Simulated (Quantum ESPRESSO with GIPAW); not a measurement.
**Al2O3 (Corundum): NMR parameters from first principles**

Wanted: NMR shieldings for each site of Al2O3 (Corundum).

**The experiment.** The 27Al shift is 16 ppm against aqueous Al3+, in “NMR spectroscopy of electroceramics – Applications to lead-free perovskite oxides” (Groszewicz, Open Ceramics 5, 100083, 2021), quoting earlier work.

Calculated with Quantum ESPRESSO with GIPAW 8.0dev (patched build); DFT, PBEsol, plane-wave PAW (pslibrary 1.0.0 recipes), scalar-relativistic, GIPAW; a patched development version of the program.

Report form: the programs' logs are mostly left out.

**1. Set-up**

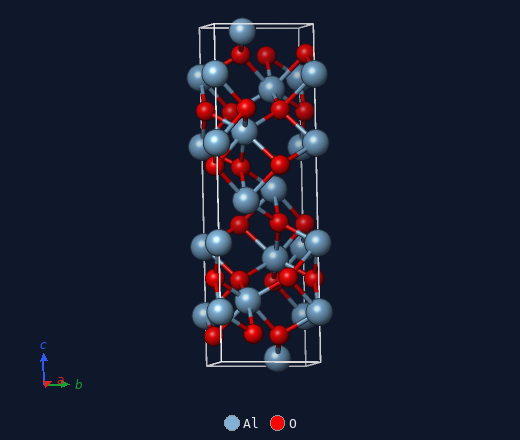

The cell as given, slightly off an axis (aluminium light blue, oxygen red). This picture shows the conventional cell, with its axes. Some periodic images of atoms are drawn too.

The cell is an entry of the Crystallography Open Database.

This structure had its atoms relaxed beforehand (DFT, PBEsol, plane-wave PAW (pslibrary 1.0.0 recipes), Quantum ESPRESSO with GIPAW), starting from the database entry, since shieldings follow bond lengths closely.

**2. The SCF step**

The shielding is a linear response of the occupied states, which this run provides. It is converged far beyond what an energy needs, since the response uses the wavefunctions themselves. No empty states are asked for: the response is solved without them. The mesh has a spacing of 0.32 Å⁻¹ at most. The PAW files were made with ld1.x from the pslibrary 1.0.0 recipes, with GIPAW reconstruction switched on.

Contents of scf.in:

```
&control
  calculation = 'scf'
  prefix = 'x'
  outdir = './tmp/'
  pseudo_dir = './'
/
&system
  ibrav = 0
  nat = 10
  ntyp = 2
  ecutwfc = 55
  ecutrho = 330
  nbnd = 24
/
&electrons
  conv_thr = 1.0d-10
  mixing_beta = 0.7
  electron_maxstep = 100
/
ATOMIC_SPECIES
  Al 26.982 Al.pbesol-n-kjpaw_psl.1.0.0-gipaw.UPF
  O 15.999 O.pbesol-n-kjpaw_psl.1.0.0-gipaw.UPF
CELL_PARAMETERS angstrom
  2.38025000 1.37423798 4.33186667
  -2.38025000 1.37423798 4.33186667
  0.00000000 -2.74847596 4.33186667
ATOMIC_POSITIONS crystal
  Al 0.85196610 0.85196610 0.85196610
  Al 0.64803390 0.64803390 0.64803390
  Al 0.14803390 0.14803390 0.14803390
  Al 0.35196610 0.35196610 0.35196610
  O 0.05591376 0.75000000 0.44408624
  O 0.75000000 0.44408624 0.05591376
  O 0.44408624 0.05591376 0.75000000
  O 0.94408625 0.25000000 0.55591375
  O 0.25000000 0.55591375 0.94408625
  O 0.55591375 0.94408625 0.25000000
K_POINTS automatic
  5 5 5 0 0 0
```

The run is started by

```bash
$ mpirun -np 4 pw.x -nk 4 -in scf.in > scf.out
```

Wall time 59 s (4 MPI ranks of Arm Neoverse V2, shared host); peak memory 0.63 GiB.

It converged in 23 cycles to an estimated accuracy of 8e-11 Ry, on 19 irreducible k-points.

**3. Shieldings**

A uniform field breaks periodicity, so gipaw.x applies it as a wave of small q and takes the limit. It solves for the first-order states, builds the induced current and gets the field at each nucleus by Biot–Savart; the PAW spheres add what the smooth waves miss near the nuclei. pawproj makes the reconstruction use the PAW data sets' own projectors.

Contents of nmr.in:

```
&inputgipaw
  job = 'nmr'
  prefix = 'x'
  tmp_dir = './tmp/'
  restart_mode = 'from_scratch'
  verbosity = 'low'
  q_gipaw = 0.01
  spline_ps = .true.
  conv_threshold = 1.0d-11
  use_nmr_macroscopic_shape = .false.
  pawproj(1) = .true.
  pawproj(2) = .true.
/
```

The run is started by

```bash
$ mpirun -np 4 gipaw.x -in nmr.in > nmr.out
```

The job ended after 5.3 min (4 MPI ranks; peak memory 0.36 GiB; 21 min of CPU time).

The f-sum rule is met to 0.0030 of 46.1 (0.007 %). Converged shieldings require that this miss be small, but a small miss does not prove them. gipaw.x warns that with these symmetry operations the susceptibility and the shape term are unreliable; the other terms are not touched.

From the symmetric part of each tensor, with principal values σ11 ≤ σ22 ≤ σ33: σ_iso is their mean, the span is σ33 − σ11 and the skew 3(σ_iso − σ22)/span. (gipaw.x prints an anisotropy in another convention.)

| site | atom no. | atoms in cell | σ_iso (ppm) | span (ppm) | skew |
| --- | --- | --- | --- | --- | --- |
| Al | 1 | 4 | 530.4 | 11.8 | -1.00 |
| O | 5 | 6 | 161.6 | 6.2 | -0.33 |

The macroscopic shape term is switched off. For a spherical sample the valence susceptibility of this run would add about 10 ppm to every site, a rough estimate, since the susceptibility converges slowly and lacks part of the PAW terms, above all in hexagonal and trigonal cells. Differences within the crystal don't depend on it, but shieldings of different compounds can't be compared to better than a few ppm without it.

An axis of order three or more runs through Al, so two principal values coincide and the skew is ±1. In this run the largest span is that of Al (site symmetry 3), with principal values 522.5, 534.3 and 534.3 ppm.

How the isotropic values are made up (ppm). The core part is that of the free atom's core; bare is the current of the smooth valence states; the last two are what the PAW spheres add to the diamagnetic and the paramagnetic current:

| site | core | bare | reconstruction, dia | reconstruction, para |
| --- | --- | --- | --- | --- |
| Al | 765.9 | -20.5 | 2.2 | -217.3 |
| O | 270.5 | 43.3 | 18.2 | -170.4 |

27Al and 17O also have a quadrupolar coupling here. It is not given: on PAW files the efg job of this gipaw.x leaves out the augmentation charge of neighbouring atoms and can miss by tens of per cent.

**4. NMR parameters by site**

Covalently bonded atoms count as neighbours within 1.18 times the sum of their radii. Otherwise a cation's neighbours lie within 1.2 times its shortest bond (1.3 for large cations, each anion's radius taken off where they differ), and an anion's are the cations that count it.

| site | atom no. | atoms in cell | surroundings | bonds (Å) | σ_iso (ppm) |
| --- | --- | --- | --- | --- | --- |
| Al | 1 | 4 | AlO6 | 1.86 to 1.97 | 530.4 |
| O | 5 | 6 | bound to Al4 | 1.86 to 1.97 | 161.6 |

**5. Against experiment**

Without a fitted line the measured shift still tests the calculation: for an exact theory σ + δ is one number for all compounds of a nucleus, up to the shape term, which is left out of σ and differs by some ppm between compounds.

| nucleus, site | σ_iso (ppm) | measured δ (ppm) | σ + δ (ppm) | σ + δ of other compounds, same level |
| --- | --- | --- | --- | --- |
| 27Al, Al | 530.4 | 16 | 546.4 | AlPO4 552.3 |

**6. Results**

```yaml
27al_shielding_without_shape_term: 530.4 ppm
17o_shielding_without_shape_term: 161.6 ppm
```

**Reading.** 27Al has one site (AlO6), with isotropic shielding 530.4 ppm (shape term left out). A shift needs a reference, δ = σ_ref − σ, fixed on measured compounds; for 27Al of this kind at this level too few were at hand, or they scattered too widely about a line, so none is given. For 27Al, σ + δ is 546.4 ppm here and 552.3 ppm in AlPO4: with that reference and slope one the shift would be off by +6.0 ppm. No sound run at another cutoff or mesh is at hand, so convergence rests on the f-sum rule and on experience with these files. This build of gipaw.x prints that it is not audited and that its numbers are no references by themselves. It also reports spline_ps as false although the input sets it; why was not traced. pw.x warned of eigenvalues not converged in some cycles of 3 ground-state runs, which then met the threshold.

[Logs are printed without paths, hosts, clocks, repeated set-up lines and the standing remarks that a program may print on its own settings, such as how far it seeks lower states.]

[Hosts, paths, dates, database ids (printed as entryN), source tags and the programs' standing remarks are cut or masked in the printed files.]

[Where no reference line passes its bar on scatter, no shift is given, so a measured shift of this compound may stand uncompared.]
